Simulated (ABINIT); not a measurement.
# Beyond one shot: BAs (P6_3mc), part 2 of 2

Aim: iterate the self-energy on BAs (P6_3mc) and follow the gap from cycle to cycle.

ABINIT 10.8.3; LDA and many-body steps on it, plane waves. Known limits of the many-body steps: not at the basis limit; no spin-orbit coupling; coarse k mesh.

So far. Step 5 (evGW0, cycle 1): Against G0W0 in ABINIT (3×3×2 mesh, 94 bands, screening to 130.6 eV, Godby-Needs plasmon pole), the gap moves by +0.089 eV. This first cycle still uses the starting levels; it takes the full correction, at all points of the mesh, and its linearised value is 1.816 eV. Step 6 (evGW0, cycle 2): Against the cycle before, the gap moves by −0.031 eV.

### 7. evGW0, cycle 3

Level of this step: evGW0 on LDA, plane waves, norm-conserving pseudopotentials (ABINIT).

Input file run.abi:

```
acell 3*1.0 Angstrom
rprim 
  3.390934005812 -0.000000000003 0.000000000000
  -1.695467002904 2.936634991591 0.000000000000
  0.000000000000 0.000000000000 5.609546000000
ntypat 2
znucl 5 33
natom 4
typat 1 1 2 2
xred 
  0.333333333333 0.666666666667 0.374676000000
  0.666666666667 0.333333333333 0.874676000000
  0.333333333333 0.666666666667 0.000323000000
  0.666666666667 0.333333333333 0.500323000000
pp_dirpath "pseudos"
pseudos "B.upf, As.upf"
ecut 44
ngkpt 3 3 2
nshiftk 1
shiftk 0 0 0
kptopt 1
chksymbreak 0
istwfk *1
occopt 1
irdwfk 1
optdriver 4
nband 94
gwcalctyp 10
ecutsigx 44
symsigma 1
nkptgw 6
kptgw 
  0.0000000000 0.0000000000 0.0000000000
  0.3333333333 0.0000000000 0.0000000000
  0.3333333333 0.3333333333 0.0000000000
  0.0000000000 0.0000000000 0.5000000000
  0.3333333333 0.0000000000 0.5000000000
  0.3333333333 0.3333333333 0.5000000000
bdgw 
  21 34
  21 34
  21 34
  21 34
  21 34
  21 34
ecuteps 4.8
irdscr 1
ppmodel 1
irdqps 1
indata_prefix "in"
outdata_prefix "out"
tmpdata_prefix "tmp"
```

Launch:

```sh
$ OMP_NUM_THREADS=1 mpirun -n 4 abinit run.abi > log
```

Numbers of over 12 decimals in the logs are rounded to 6 here.

The program printed:

```text
.Version 10.8.3 of ABINIT. v10.8.2 released Aug 2026.

 Symmetries : space group P6_3 m c (#186); Bravais hP (primitive hexag.)
[... echo of the input left out ...]
== DATASET  1 ==================================================================
-   mpi_nproc: 4, omp_nthreads: 1 (-1 if OMP is not activated)

--- !DatasetInfo
iteration_state: {dtset: 1, }
dimensions: {natom: 4, nkpt: 6, mband: 94, nsppol: 1, nspinor: 1, nspden: 1, mpw: 5275, }
cutoff_energies: {ecut:  44.0, pawecutdg:  -1.0, }
[...]
.  kptgw no:  4; Maximum DeltaE = (  -0.000   0.000) for band index: 13
.  kptgw no:  5; Maximum DeltaE = (  -0.002  -0.000) for band index: 11
.  kptgw no:  6; Maximum DeltaE = (   0.003  -0.000) for band index: 13

== END DATASET(S) ==============================================================
================================================================================

 -outvars: echo values of variables after computation  --------
           etotal      0.0000000000E+00
            nband          94
             nkpt           6
          spgroup         186
 [... the other variables as echoed above ...]

 Calculation completed.
```

Run time: 45 s. Hardware: 4 MPI ranks of Arm Neoverse V1, shared host; peak memory 1.1 GiB; 3 min of CPU time.

Numbers from this step:

- quasiparticle gap on the mesh: 1.874 eV
- gap of the density functional on the mesh: 1.377 eV
- k of the valence top: 0, 0, 0
- k of the conduction bottom: 0.3333, 0.3333, 0
- least direct quasiparticle gap on the computed points: 2.799 eV

Against the cycle before, the gap moves by +0.000 eV.

### 8. Screening, 3×3×2 mesh, 94 bands, screening to 130.6 eV

This step: RPA screening on LDA, plane waves, norm-conserving pseudopotentials.

Input file run.abi:

```
acell 3*1.0 Angstrom
rprim 
  3.390934005812 -0.000000000003 0.000000000000
  -1.695467002904 2.936634991591 0.000000000000
  0.000000000000 0.000000000000 5.609546000000
ntypat 2
znucl 5 33
natom 4
typat 1 1 2 2
xred 
  0.333333333333 0.666666666667 0.374676000000
  0.666666666667 0.333333333333 0.874676000000
  0.333333333333 0.666666666667 0.000323000000
  0.666666666667 0.333333333333 0.500323000000
pp_dirpath "pseudos"
pseudos "B.upf, As.upf"
ecut 44
ngkpt 3 3 2
nshiftk 1
shiftk 0 0 0
kptopt 1
chksymbreak 0
istwfk *1
occopt 1
irdwfk 1
optdriver 3
nband 94
ecuteps 4.8
inclvkb 2
awtr 1
symchi 1
gwcalctyp 10
mbpt_sciss 0.816 eV
nqptdm 1
qptdm 
  0 0 0
indata_prefix "in"
outdata_prefix "out"
tmpdata_prefix "tmp"
```

The program printed:

```text
.Version 10.8.3 of ABINIT. v10.8.2 released Aug 2026.

 Symmetries : space group P6_3 m c (#186); Bravais hP (primitive hexag.)
[... echo of the input left out ...]
== DATASET  1 ==================================================================
-   mpi_nproc: 4, omp_nthreads: 1 (-1 if OMP is not activated)

--- !DatasetInfo
iteration_state: {dtset: 1, }
dimensions: {natom: 4, nkpt: 6, mband: 94, nsppol: 1, nspinor: 1, nspden: 1, mpw: 5275, }
cutoff_energies: {ecut:  44.0, pawecutdg:  -1.0, }
electrons: {nelect:   5.20000000E+01, charge:   0.00000000E+00, occopt:   1.00000000E+00, tsmear:   1.00000000E-02, }

 SCREENING: Calculation of the susceptibility and dielectric matrices

 Based on a program developped by R.W. Godby, V. Olevano, G. Onida, and L. Reining.
 Incorporated in ABINIT by V. Olevano, G.-M. Rignanese, and M. Torrent.
.Using double precision arithmetic ; gwpc =  8

[... cell and pseudopotentials left out ...]
--------------------------------------------------------------------------------

 ==== K-mesh for the wavefunctions ====
 Number of points in the irreducible wedge :     6
[... list of points left out ...]
 Together with 12 symmetry operations and time-reversal symmetry
 yields    18 points in the full Brillouin Zone.

 ==== Q-mesh for the screening function ====
 Number of points in the irreducible wedge :     6
[... list of points left out ...]
 Together with 12 symmetry operations and time-reversal symmetry
 yields    18 points in the full Brillouin Zone.

 setmesh: FFT mesh size selected  =    27x   27x   48
          total number of points  =        34992

 vcoul_init : cutoff-mode = AUXILIARY_FUNCTION
 q-points for optical limit:   1
     1)      0.000010    0.000020    0.000030

 Dielectric matrix will be calculated only for some
 selected q points provided by the user through the input variables
 nqptdm and qptdm

- screening: taking advantage of time-reversal symmetry
- Maximum band index for partially occupied states nbvw = 26
- Remaining bands to be divided among processors   nbcw = 68
- Number of bands treated by each node ~17

 rdqps: reading QP wavefunctions of the previous step
        looking for file in_QPS
 file not found, 1st iteration initialized with KS eigenelements

 screening : performing a first self-consistency
 update of the energies in W by a scissor operator
 applying a scissor operator of [eV] :   0.816

 Number of electrons calculated from density =   52.0000; Expected =   52.0000
 average of density, n =  0.137946
 r_s =    1.2006
 omega_plasma =   35.8270 [eV]

 calculating chi0 at frequencies [eV] :
  1    0.000000E+00    0.000000E+00
  2    0.000000E+00    3.582700E+01

--------------------------------------------------------------------------------
  q-point number  1        q = ( 0.000000, 0.000000, 0.000000) [r.l.u.]
--------------------------------------------------------------------------------
[... chi0 elements left out ...]
 For q-point:  0.000010 0.000020 0.000030
  dielectric constant =  12.3581
  dielectric constant without local fields =  13.5767

  Average fulfillment of the sum rule on Im[epsilon] for q-point    1 :     34.26  [%]
[... wings left out ...]
== END DATASET(S) ==============================================================
================================================================================

 -outvars: echo values of variables after computation  --------
           etotal      0.0000000000E+00
            nband          94
             nkpt           6
          spgroup         186
 [... the other variables as echoed above ...]

 Calculation completed.
```

Run time: 11 s. Hardware: 4 MPI ranks; peak memory 0.9 GiB.

Numbers from this step:

```
ε∞ with local fields, on this mesh, along the program's q direction : 12.36
the same without local fields                                       : 13.58
plasma frequency                                                    : 35.83 eV
plane waves in the screening matrix                                 : 197
```

This screening uses the functional's bands under a rigid shift, the mean opening of the cycle before.

### 9. Screening, 3×3×2 mesh, 94 bands, screening to 130.6 eV

This step: RPA screening on LDA from quasiparticle energies, plane waves, norm-conserving pseudopotentials.

Changes to run.abi since step 8:

```diff
@@ -31,7 +31,11 @@
 symchi 1
+irdqps 1
 gwcalctyp 10
-mbpt_sciss 0.816 eV
-nqptdm 1
+nqptdm 5
 qptdm 
-  0 0 0
+  0.3333333333 0.0000000000 0.0000000000
+  0.3333333333 0.3333333333 0.0000000000
+  0.0000000000 0.0000000000 0.5000000000
+  0.3333333333 0.0000000000 0.5000000000
+  0.3333333333 0.3333333333 0.5000000000
 indata_prefix "in"
```

Input file mrgscr.stdin:

```
2
merged
q0_SCR
out_SCR
1
```

Launch:

```sh
$ OMP_NUM_THREADS=1 mpirun -n 4 abinit run.abi > log; mrgscr < mrgscr.stdin
```

The program printed:

```text
.Version 10.8.3 of ABINIT. v10.8.2 released Aug 2026.

 Symmetries : space group P6_3 m c (#186); Bravais hP (primitive hexag.)
[... echo of the input left out ...]
== DATASET  1 ==================================================================
-   mpi_nproc: 4, omp_nthreads: 1 (-1 if OMP is not activated)

--- !DatasetInfo
iteration_state: {dtset: 1, }
dimensions: {natom: 4, nkpt: 6, mband: 94, nsppol: 1, nspinor: 1, nspden: 1, mpw: 5275, }
cutoff_energies: {ecut:  44.0, pawecutdg:  -1.0, }
[...]
q-point number  1        q = ( 0.333333, 0.000000, 0.000000) [r.l.u.]
--------------------------------------------------------------------------------
[... chi0 elements left out ...]
  Average fulfillment of the sum rule on Im[epsilon] for q-point    2 :     36.68  [%]

--------------------------------------------------------------------------------
  q-point number  2        q = ( 0.333333, 0.333333, 0.000000) [r.l.u.]
--------------------------------------------------------------------------------
[... chi0 elements left out ...]
  Average fulfillment of the sum rule on Im[epsilon] for q-point    3 :     35.09  [%]

 [... 3 further q-points ...]
```

It took 16 s on 4 MPI ranks; peak memory 0.9 GiB.

This step gave:

```
plasma frequency                    : 35.83 eV
plane waves in the screening matrix : 197
```

This screening reads the quasiparticle levels of the cycle before.

### 10. evGW, cycle 1

This step: evGW on LDA, plane waves, norm-conserving pseudopotentials.

Changes to run.abi since step 9:

```diff
@@ -25,12 +25,10 @@
 irdwfk 1
-optdriver 3
+optdriver 4
 nband 94
-ecuteps 4.8
-inclvkb 2
-awtr 1
-symchi 1
-irdqps 1
 gwcalctyp 10
-nqptdm 5
-qptdm 
+ecutsigx 44
+symsigma 1
+nkptgw 6
+kptgw 
+  0.0000000000 0.0000000000 0.0000000000
   0.3333333333 0.0000000000 0.0000000000
@@ -40,2 +38,13 @@
   0.3333333333 0.3333333333 0.5000000000
+bdgw 
+  21 34
+  21 34
+  21 34
+  21 34
+  21 34
+  21 34
+ecuteps 4.8
+irdscr 1
+ppmodel 1
+irdqps 1
 indata_prefix "in"
```

Launch:

```sh
$ OMP_NUM_THREADS=1 mpirun -n 4 abinit run.abi > log
```

The program printed:

```text
.Version 10.8.3 of ABINIT. v10.8.2 released Aug 2026.

 Symmetries : space group P6_3 m c (#186); Bravais hP (primitive hexag.)
[... echo of the input left out ...]
== DATASET  1 ==================================================================
-   mpi_nproc: 4, omp_nthreads: 1 (-1 if OMP is not activated)

--- !DatasetInfo
iteration_state: {dtset: 1, }
dimensions: {natom: 4, nkpt: 6, mband: 94, nsppol: 1, nspinor: 1, nspden: 1, mpw: 5275, }
cutoff_energies: {ecut:  44.0, pawecutdg:  -1.0, }
[...]
.  kptgw no:  4; Maximum DeltaE = (   0.047   0.000) for band index: 13
.  kptgw no:  5; Maximum DeltaE = (   0.063  -0.000) for band index: 13
.  kptgw no:  6; Maximum DeltaE = (  -0.043   0.002) for band index: 12

== END DATASET(S) ==============================================================
================================================================================

 -outvars: echo values of variables after computation  --------
           etotal      0.0000000000E+00
            nband          94
             nkpt           6
          spgroup         186
 [... the other variables as echoed above ...]

 Calculation completed.
```

Run time: 47 s. Hardware: 4 MPI ranks; peak memory 1.1 GiB; 3.1 min of CPU time.

This step gave:

```
quasiparticle gap on the mesh                         : 1.957 eV
gap of the density functional on the mesh             : 1.377 eV
k of the valence top                                  : 0, 0, 0
k of the conduction bottom                            : 0.3333, 0.3333, 0
least direct quasiparticle gap on the computed points : 2.901 eV
```

Against G0W0 in ABINIT (3×3×2 mesh, 94 bands, screening to 130.6 eV, Godby-Needs plasmon pole), the gap moves by +0.141 eV.

### 11. Screening, 3×3×2 mesh, 94 bands, screening to 130.6 eV

This step: RPA screening on LDA, plane waves, norm-conserving pseudopotentials.

Input file run.abi:

```
acell 3*1.0 Angstrom
rprim 
  3.390934005812 -0.000000000003 0.000000000000
  -1.695467002904 2.936634991591 0.000000000000
  0.000000000000 0.000000000000 5.609546000000
ntypat 2
znucl 5 33
natom 4
typat 1 1 2 2
xred 
  0.333333333333 0.666666666667 0.374676000000
  0.666666666667 0.333333333333 0.874676000000
  0.333333333333 0.666666666667 0.000323000000
  0.666666666667 0.333333333333 0.500323000000
pp_dirpath "pseudos"
pseudos "B.upf, As.upf"
ecut 44
ngkpt 3 3 2
nshiftk 1
shiftk 0 0 0
kptopt 1
chksymbreak 0
istwfk *1
occopt 1
irdwfk 1
optdriver 3
nband 94
ecuteps 4.8
inclvkb 2
awtr 1
symchi 1
gwcalctyp 10
mbpt_sciss 0.926 eV
nqptdm 1
qptdm 
  0 0 0
indata_prefix "in"
outdata_prefix "out"
tmpdata_prefix "tmp"
```

The program printed:

```text
.Version 10.8.3 of ABINIT. v10.8.2 released Aug 2026.

 Symmetries : space group P6_3 m c (#186); Bravais hP (primitive hexag.)
[... echo of the input left out ...]
== DATASET  1 ==================================================================
-   mpi_nproc: 4, omp_nthreads: 1 (-1 if OMP is not activated)

--- !DatasetInfo
iteration_state: {dtset: 1, }
dimensions: {natom: 4, nkpt: 6, mband: 94, nsppol: 1, nspinor: 1, nspden: 1, mpw: 5275, }
cutoff_energies: {ecut:  44.0, pawecutdg:  -1.0, }
[...]
[... chi0 elements left out ...]
 For q-point:  0.000010 0.000020 0.000030
  dielectric constant =  12.1621
  dielectric constant without local fields =  13.3446

  Average fulfillment of the sum rule on Im[epsilon] for q-point    1 :     34.41  [%]
[... wings left out ...]
== END DATASET(S) ==============================================================
================================================================================

 -outvars: echo values of variables after computation  --------
           etotal      0.0000000000E+00
            nband          94
             nkpt           6
          spgroup         186
 [... the other variables as echoed above ...]

 Calculation completed.
```

Wall time 11 s (4 MPI ranks); peak memory 0.9 GiB; 46 s of CPU time.

Numbers from this step:

* ε∞ with local fields, on this mesh, along the program's q direction: 12.16
* the same without local fields: 13.34
* plasma frequency: 35.83 eV
* plane waves in the screening matrix: 197

This screening uses the functional's bands under a rigid shift, the mean opening of the cycle before.

### 12. Screening, 3×3×2 mesh, 94 bands, screening to 130.6 eV

This step: RPA screening on LDA from quasiparticle energies, plane waves, norm-conserving pseudopotentials.

Changes to run.abi since step 11:

```diff
@@ -31,7 +31,11 @@
 symchi 1
+irdqps 1
 gwcalctyp 10
-mbpt_sciss 0.926 eV
-nqptdm 1
+nqptdm 5
 qptdm 
-  0 0 0
+  0.3333333333 0.0000000000 0.0000000000
+  0.3333333333 0.3333333333 0.0000000000
+  0.0000000000 0.0000000000 0.5000000000
+  0.3333333333 0.0000000000 0.5000000000
+  0.3333333333 0.3333333333 0.5000000000
 indata_prefix "in"
```

mrgscr.stdin is that of step 9.

Launch:

```sh
$ OMP_NUM_THREADS=1 mpirun -n 4 abinit run.abi > log; mrgscr < mrgscr.stdin
```

The program printed:

```text
.Version 10.8.3 of ABINIT. v10.8.2 released Aug 2026.

 Symmetries : space group P6_3 m c (#186); Bravais hP (primitive hexag.)
[... echo of the input left out ...]
== DATASET  1 ==================================================================
-   mpi_nproc: 4, omp_nthreads: 1 (-1 if OMP is not activated)

--- !DatasetInfo
iteration_state: {dtset: 1, }
dimensions: {natom: 4, nkpt: 6, mband: 94, nsppol: 1, nspinor: 1, nspden: 1, mpw: 5275, }
cutoff_energies: {ecut:  44.0, pawecutdg:  -1.0, }
[...]
q-point number  1        q = ( 0.333333, 0.000000, 0.000000) [r.l.u.]
--------------------------------------------------------------------------------
[... chi0 elements left out ...]
  Average fulfillment of the sum rule on Im[epsilon] for q-point    2 :     36.87  [%]

--------------------------------------------------------------------------------
  q-point number  2        q = ( 0.333333, 0.333333, 0.000000) [r.l.u.]
--------------------------------------------------------------------------------
[... chi0 elements left out ...]
  Average fulfillment of the sum rule on Im[epsilon] for q-point    3 :     35.22  [%]

 [... 3 further q-points ...]
```

Run time: 16 s. Hardware: 4 MPI ranks; peak memory 0.9 GiB.

Numbers from this step:

| Item | Value |
| --- | --- |
| plasma frequency | 35.83 eV |
| plane waves in the screening matrix | 197 |

This screening reads the quasiparticle levels of the cycle before.

### 13. evGW, cycle 2

This step: evGW on LDA, plane waves, norm-conserving pseudopotentials.

Changes to run.abi since step 12:

```diff
@@ -25,12 +25,10 @@
 irdwfk 1
-optdriver 3
+optdriver 4
 nband 94
-ecuteps 4.8
-inclvkb 2
-awtr 1
-symchi 1
-irdqps 1
 gwcalctyp 10
-nqptdm 5
-qptdm 
+ecutsigx 44
+symsigma 1
+nkptgw 6
+kptgw 
+  0.0000000000 0.0000000000 0.0000000000
   0.3333333333 0.0000000000 0.0000000000
@@ -40,2 +38,13 @@
   0.3333333333 0.3333333333 0.5000000000
+bdgw 
+  21 34
+  21 34
+  21 34
+  21 34
+  21 34
+  21 34
+ecuteps 4.8
+irdscr 1
+ppmodel 1
+irdqps 1
 indata_prefix "in"
```

Launch:

```sh
$ OMP_NUM_THREADS=1 mpirun -n 4 abinit run.abi > log
```

The program printed:

```text
.Version 10.8.3 of ABINIT. v10.8.2 released Aug 2026.

 Symmetries : space group P6_3 m c (#186); Bravais hP (primitive hexag.)
[... echo of the input left out ...]
== DATASET  1 ==================================================================
-   mpi_nproc: 4, omp_nthreads: 1 (-1 if OMP is not activated)

--- !DatasetInfo
iteration_state: {dtset: 1, }
dimensions: {natom: 4, nkpt: 6, mband: 94, nsppol: 1, nspinor: 1, nspden: 1, mpw: 5275, }
cutoff_energies: {ecut:  44.0, pawecutdg:  -1.0, }
[...]
.  kptgw no:  4; Maximum DeltaE = (   0.003  -0.000) for band index: 13
.  kptgw no:  5; Maximum DeltaE = (   0.003  -0.000) for band index: 13
.  kptgw no:  6; Maximum DeltaE = (   0.003  -0.000) for band index: 13

== END DATASET(S) ==============================================================
================================================================================

 -outvars: echo values of variables after computation  --------
           etotal      0.0000000000E+00
            nband          94
             nkpt           6
          spgroup         186
 [... the other variables as echoed above ...]

 Calculation completed.
```

Wall time 46 s (4 MPI ranks); peak memory 1.1 GiB; 3 min of CPU time.

This step gave:

```yaml
quasiparticle_gap_on_the_mesh: 1.963 eV
gap_of_the_density_functional_on_the_mesh: 1.377 eV
k_of_the_valence_top: 0, 0, 0
k_of_the_conduction_bottom: 0.3333, 0.3333, 0
least_direct_quasiparticle_gap_on_the_computed_points: 2.907 eV
```

Against the cycle before, the gap moves by +0.006 eV.

### 14. Side by side

Times are wall times on 4 MPI ranks of Arm Neoverse V1, shared host, good to a factor of about two. A run's time includes the screening step that it read.

```tsv
run	mesh	bands	screening cutoff (eV)	DFT gap (eV)	gap on the mesh (eV)	direct (eV)	ε∞ used	time
G0W0	3×3×2	94	130.6	1.377	1.816	2.707	14.08	31 s
evGW0, cycle 1	3×3×2	94	130.6	1.377	1.905	2.870	14.08	68 s
evGW0, cycle 2	3×3×2	94	130.6	1.377	1.874	2.793	14.08	69 s
evGW0, cycle 3	3×3×2	94	130.6	1.377	1.874	2.799	14.08	69 s
evGW, cycle 1	3×3×2	94	130.6	1.377	1.957	2.901	12.36	74 s
evGW, cycle 2	3×3×2	94	130.6	1.377	1.963	2.907	12.16	73 s
```

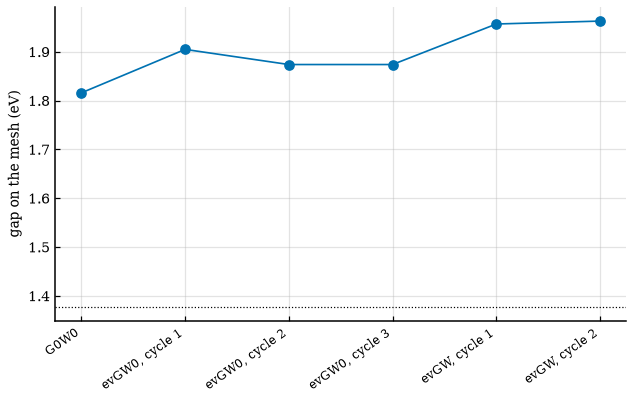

The gap through the cycles; the dotted line is the starting gap.

### 15. Summary of results

- G0W0: 1.816 eV
- evGW0, cycle 1: 1.905 eV
- evGW0, cycle 2: 1.874 eV
- evGW0, cycle 3: 1.874 eV
- evGW, cycle 1: 1.957 eV
- evGW, cycle 2: 1.963 eV
- known limits: not at the basis limit; no spin-orbit coupling; coarse k mesh

In words: Only the bands that the input lists are updated; the others, empty or deep, keep the functional's energies or take a rigid shift. The evGW loop starts from the last levels of evGW0, so its cycles and time come on top of those. evGW0 ends at 1.87 eV, +0.06 eV from G0W0, after 3 cycles that took 2.3 min beside the first screening; the last moved the gap by 0.000 eV. evGW ends at 1.96 eV, +0.15 eV from G0W0, after 2 cycles that took 2.5 min beside the first screening; the last moved the gap by 0.006 eV. The first cycle of evGW0 takes the full correction, without the factor Z, so it overshoots the one-shot value. Bands and cutoff are finite, so the gap is not at the basis limit. The miss can reach some tenths of an eV and take either sign; the mesh is an error of its own. A denser mesh or path gives a starting gap of 1.10 eV: the GW mesh misses a band edge, so its gaps are not the fundamental one. The 3×3×2 mesh is coarse for this cell, which bears on the long-range parts of exchange and screening. In the updated screening the q = 0 part is built from Kohn-Sham bands under a rigid shift, the other q from the quasiparticle levels. The many-body steps are scalar-relativistic: spin-orbit coupling is not in them.

[Paths, hosts, dates, memory and timing lines, banners, echoed tables and standing remarks are left out of the program output.]

[Logs are printed without paths, hosts, clocks, repeated set-up lines and the standing remarks that a program may print on its own settings, such as how far it seeks lower states.]

[Runs of the session that timed out or met a known fault of the program may be left out.]

[Hosts, paths, dates, database ids (printed as entryN), source tags and the programs' standing remarks are cut or masked in the printed files.]

[G0W0 gaps are taken among the corrected bands and points alone; a level outside them can change the order at an edge.]

[Where the unnamed code stands beside ABINIT at settings called matched, ABINIT's density can come from a denser mesh and the files from another edition; pairs whose starting gaps differed by over 0.03 eV were left out, so agreement reads better than it is.]
